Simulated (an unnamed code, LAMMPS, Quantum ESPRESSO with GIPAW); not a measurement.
# P4Si3Ca2Na4O20: from melt to NMR spectrum, part 2 of 2

LAMMPS, the unnamed code and Quantum ESPRESSO with GIPAW; PBE.

So far. Step 3 (Field gradients): The largest coupling is 8.7 MHz, on O15 (bridging P-O-Si).

## (6) Sites, surroundings and shifts

A spectrum shows classes of sites and no single atoms, so each atom is labelled by its neighbours.

Reference lines, from the same functional and files: 29Si: δ = (307.6 − σ) / 1.246, zero at TMS, fitted to 11 measured sites in Al2Si2O5(OH)4, Al2SiO5, BaSiO3, Li2Si2O5, LiAlSi2O6, Mg3Si4O10(OH)2, Na2Si2O5, SiO2 and SrLi2SiO4 and others, with a scatter of 1.4 ppm (standard error over the points kept); 31P: δ = (280.8 − σ) / 1.327, zero at 85 % H3PO4, fitted to 6 measured sites in AlPO4, BPO4, CaHPO4·2H2O, GaPO4, Li3PO4 and NH4H2PO4, with a scatter of 0.93 ppm (standard error over the points kept); 23Na: δ = (558.5 − σ) / 1.367, zero at aqueous Na+, fitted to 5 measured sites in Na2S, Na2Si2O5, NaCl, NaF and NaOH, with a scatter of 2.9 ppm (standard error over the points kept). Those crystals were relaxed in atoms and cell by the unnamed code on the PAW set used for this model (soft_1). The σ that goes into the lines is σ_iso plus the shape term of a spherical sample, 7.2 ppm here. No line is used for 43Ca: fewer than four measured compounds were at hand. The silicon line rests on four-coordinate oxides alone. Of the shifts, some of 31P (fitted from -29.55 to 10.8 ppm) and all of 23Na (fitted from 7.17 to 49.8 ppm) lie beyond the fitted range, where the error can exceed the scatter.

The shieldings hold no macroscopic shape term. Neighbours count within bond cut-offs, each next neighbour once, also across a shared edge; Qn counts bridges to any network cation, and angles are those at anions between two network cations; modifiers count anions within a fixed reach (Li 2.6, Na and Ca 3.0, Sr 3.2, Ba 3.4, K 3.45 Å to O), and bonds to H stay out of an anion's mean; (×n) marks like atoms. Qn is a tetrahedron with n bridging anions; a number in brackets is a coordination number. C_Q is for 23Na, 17O and 43Ca.

```csv
atom,surroundings,further,mean bond (Å),bridge angle (°),σ_iso (ppm),span (ppm),δ_iso (ppm),C_Q (MHz),η_Q
P1,Q2,"next 1 P, 1 Si",1.564,128,292.1,228.3,-14.0,-,-
P2,Q1,next 1 P,1.566,128,278.2,168.4,-3.5,-,-
P3,Q3,"next 1 P, 2 Si",1.551,142,313.6,173.5,-30.2,-,-
P4,Q2,"next 1 P, 1 Si",1.560,132,296.9,229.4,-17.6,-,-
Si5,Q3,"next 2 P, 1 Si",1.655,133,417.2,178.3,-93.8,-,-
Si6,Q3,"next 1 P, 2 Si",1.650,142,421.5,119.4,-97.2,-,-
Si7,Q2,"next 1 P, 1 Si",1.663,128,408.4,187.6,-86.7,-,-
Ca8,Ca[6],-,2.384,-,1093,41,-,3.26,0.53
Ca9,Ca[5],-,2.411,-,1097,179,-,5.83,0.26
Na10,Na[6],-,2.496,-,549.5,28.1,1.3,-2.21,0.73
Na11,Na[4],-,2.417,-,550.7,43.4,0.4,-5.61,0.18
Na12,Na[4],-,2.434,-,559.3,44.4,-5.9,-4.61,0.32
Na13,Na[6],-,2.454,-,544.9,27.5,4.7,3.18,0.65
O14,non-bridging P-O,near 1 Ca,1.502,-,122.1,135.3,-,-5.49,0.12
O15,bridging P-O-Si,-,1.610,167,167.2,91.6,-,-8.68,0.10
O16,non-bridging Si-O,"near 2 Ca, 1 Na",1.614,-,135.9,94.8,-,-3.60,0.16
O17,non-bridging P-O,near 2 Na,1.509,-,171.9,84.7,-,-5.35,0.16
O18,bridging P-O-P,near 1 Ca,1.635,127,109.9,100.4,-,-8.17,0.70
O19,non-bridging P-O,"near 1 Ca, 1 Na",1.533,-,125.2,122.1,-,-5.41,0.22
O20,non-bridging P-O,"near 1 Ca, 1 Na",1.506,-,127.5,106.5,-,-5.50,0.23
O21,bridging P-O-Si,-,1.644,128,143.5,99.7,-,-7.30,0.50
O22,non-bridging Si-O,"near 1 Ca, 1 Na",1.589,-,160.3,119.2,-,-3.28,0.46
O23,bridging P-O-P,near 1 Na,1.652,128,113.1,106.2,-,-8.30,0.60
O24,bridging Si-O-Si,-,1.659,135,197.7,73.7,-,-6.22,0.30
O25,bridging P-O-Si,near 1 Na,1.637,135,143.3,105.8,-,-7.11,0.34
O26,non-bridging Si-O,near 2 Na,1.568,-,211.2,70.1,-,-2.98,0.80
O27,non-bridging P-O,"near 1 Ca, 1 Na",1.526,-,112.1,58.9,-,-5.07,0.23
O28,non-bridging P-O,"near 1 Ca, 2 Na",1.507,-,147.3,86.0,-,-5.49,0.05
O29,bridging Si-O-Si,near 1 Na,1.681,124,188.9,62.3,-,-5.60,0.63
O30,non-bridging P-O,near 3 Na,1.530,-,159.1,89.8,-,-5.45,0.14
O31,non-bridging Si-O,"near 1 Ca, 1 Na",1.594,-,118.1,149.1,-,-3.23,0.10
O32,bridging P-O-Si,near 1 Na,1.655,132,156.0,91.5,-,-7.45,0.45
O33,non-bridging P-O,"near 1 Ca, 1 Na",1.506,-,145.4,73.7,-,-5.56,0.23
```

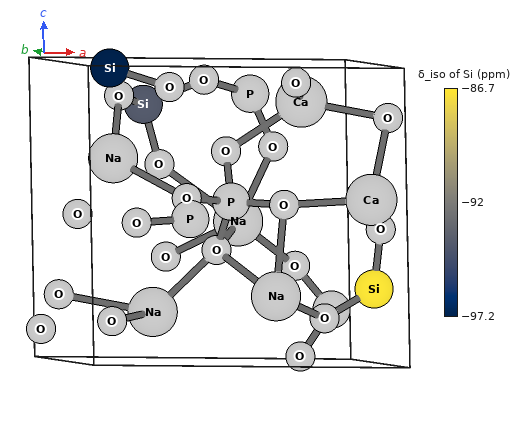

The Si atoms coloured by δ_iso. Bonds to atoms that aren't drawn are left out. Some periodic images of atoms are drawn too.

Gathered by surroundings (P_Q = |C_Q| (1 + η²/3)^½):

```csv
nucleus,surroundings,atoms,scale,mean (ppm),range (ppm),mean P_Q (MHz)
29Si,Q2,1,δ_iso,-86.7,-,-
29Si,Q3,2,δ_iso,-95.5,-97.2 to -93.8,-
31P,Q1,1,δ_iso,-3.5,-,-
31P,Q2,2,δ_iso,-15.8,-17.6 to -14.0,-
31P,Q3,1,δ_iso,-30.2,-,-
23Na,Na[6],2,δ_iso,3.0,1.3 to 4.7,2.90
23Na,Na[4],2,δ_iso,-2.7,-5.9 to 0.4,5.16
17O,bridging P-O-P,2,σ_iso,111.5,109.9 to 113.1,8.79
17O,non-bridging P-O,8,σ_iso,138.8,112.1 to 171.9,5.45
17O,bridging P-O-Si,4,σ_iso,152.5,143.3 to 167.2,7.81
17O,non-bridging Si-O,4,σ_iso,156.3,118.1 to 211.2,3.38
17O,bridging Si-O-Si,2,σ_iso,193.3,188.9 to 197.7,6.13
43Ca,Ca[6],1,σ_iso,1093,-,3.41
43Ca,Ca[5],1,σ_iso,1097,-,5.90
```

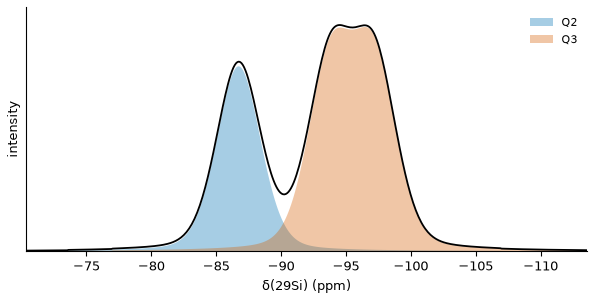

Simulated spectrum: 29Si MAS at 30 kHz, 9.4 T (79.6 MHz), lines broadened by 4 ppm; rigid lattice, with dipolar and J couplings left out. Well-separated maxima, weaker and overlapping ones left out (ppm: height): -86.7: 0.84, -94.5: 1.00.

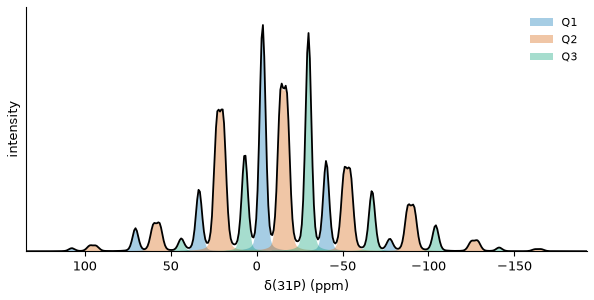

Simulated spectrum: 31P MAS at 15 kHz, 23.5 T (405.4 MHz), lines broadened by 4 ppm; rigid lattice, with dipolar and J couplings left out. Well-separated maxima, weaker and overlapping ones left out (ppm: height): 34: 0.27, 20: 0.63, 6: 0.42, -4: 1.00, -15: 0.74, -30: 0.96, -40: 0.40, -51: 0.37, -67: 0.27, -89: 0.21. Spinning sidebands lie 37 ppm apart.

## (7) Beside measured glasses

The compositions differ from the model's, so these are comparisons of like units and no test of the model as a whole.

```csv
nucleus,unit,quantity,"model, mean",atoms,measured,in,source
29Si,Q2,δ_iso,-86.7 ppm,1,-83 ppm,CaO–SiO2−(P2O5) glasses,"“Local structures of mesoporous bioactive glasses and their surface alterations in vitro: inferences from solid-state nuclear magnetic resonance” (2012; pmc:3270387), quoting earlier work"
29Si,Q3,δ_iso,-95.5 ppm,2,-90 ppm,CaO–SiO2−(P2O5) glasses,"“Local structures of mesoporous bioactive glasses and their surface alterations in vitro: inferences from solid-state nuclear magnetic resonance” (2012; pmc:3270387), quoting earlier work"
```

## (8) What came out

| Item | Value |
| --- | --- |
| non-bridging anions per network cation | 1.71 |
| 29Si in Q2 | 1 atom, mean δ_iso -86.7 ppm |
| 29Si in Q3 | 2 atoms, mean δ_iso -95.5 ppm |
| 31P in Q1 | 1 atom, mean δ_iso -3.5 ppm |
| 31P in Q2 | 2 atoms, mean δ_iso -15.8 ppm |
| 31P in Q3 | 1 atom, mean δ_iso -30.2 ppm |
| 23Na, Na with 6 neighbours | 2 atoms, mean δ_iso 3.0 ppm, mean P_Q 2.90 MHz |
| 23Na, Na with 4 neighbours | 2 atoms, mean δ_iso -2.7 ppm, mean P_Q 5.16 MHz |
| 17O, bridging P-O-P | 2 atoms, mean σ_iso 111.5 ppm, mean P_Q 8.79 MHz |
| 17O, non-bridging P-O | 8 atoms, mean σ_iso 138.8 ppm, mean P_Q 5.45 MHz |
| 17O, bridging P-O-Si | 4 atoms, mean σ_iso 152.5 ppm, mean P_Q 7.81 MHz |
| 17O, non-bridging Si-O | 4 atoms, mean σ_iso 156.3 ppm, mean P_Q 3.38 MHz |
| 17O, bridging Si-O-Si | 2 atoms, mean σ_iso 193.3 ppm, mean P_Q 6.13 MHz |
| 43Ca, Ca with 6 neighbours | 1 atom, mean σ_iso 1093 ppm, mean P_Q 3.41 MHz |
| 43Ca, Ca with 5 neighbours | 1 atom, mean σ_iso 1097 ppm, mean P_Q 5.90 MHz |

The 33 atoms fall into 14 classes of surroundings; 29Si covers δ_iso -97.2 to -86.7 ppm over Q2 and Q3. The mean 29Si shift falls with the number of bridging anions, by 9 ppm per bridge from Q2 to Q3, the order on which Qn assignments rest, though with so few atoms angles weigh in as well. The mean 31P shift falls with the number of bridging anions, by 12 to 14 ppm per bridge from Q1 to Q3, the order on which Qn assignments rest, though with so few atoms angles weigh in as well. Non-bridging oxygens have smaller couplings than bridging ones (mean P_Q 4.8 against 7.6 MHz), as their bonds to the modifiers are more ionic. The cell grew by 4.7 % in volume. Of the shifts compared, 29Si in Q3 lies farthest from the measured value, by 5.5 ppm, and 29Si in Q2 nearest, by 3.7 ppm. A cell this small, quenched at 20 K/ps, samples local units but gives no reliable shares of them. Strain and the lack of motion tend to raise the couplings of tetrahedral and modifier sites above measured ones. In tests on four oxide crystals this set-up gave field gradients 4 to 9 % above those of a second PAW code at oxygen, and 6 % below at Al in corundum. Semilocal functionals place the empty d states of Ca too low, which deshields neighbouring O and F too much. The k mesh (2×2×2, shifted) is coarse and was not converged for this cell.

Measured cost of this study's runs, whether or not they are used above (Na4Ca2Si3P4O20, 33 atoms), on shared hosts:

| program | run | level | k-mesh | cutoff | hardware | wall time |
| --- | --- | --- | --- | --- | --- | --- |
| unnamed code | cell relaxation | PBE | 2×2×2 | 420 eV | 4 threads of Intel Xeon 6975P-C (Granite Rapids) | 1.9 min |
| unnamed code | SCF and fields at the nuclei | PBE | 2×2×2 | 420 eV | 4 threads of Intel Xeon 6975P-C (Granite Rapids) | 7.8 s |

Each time is that of one step. Some steps read the files of earlier runs, which need not all be listed here.

[Logs are printed without paths, hosts, clocks, repeated set-up lines and the standing remarks that a program may print on its own settings, such as how far it seeks lower states.]

[Hosts, paths, dates, database ids (printed as entryN), source tags and the programs' standing remarks are cut or masked in the printed files.]

[Where a shifted k mesh is named, it is that of the shielding runs; field gradients and relaxations by the unnamed code can have run on the unshifted mesh.]

[This study's Quantum ESPRESSO runs used a patched development version (8.0dev).]
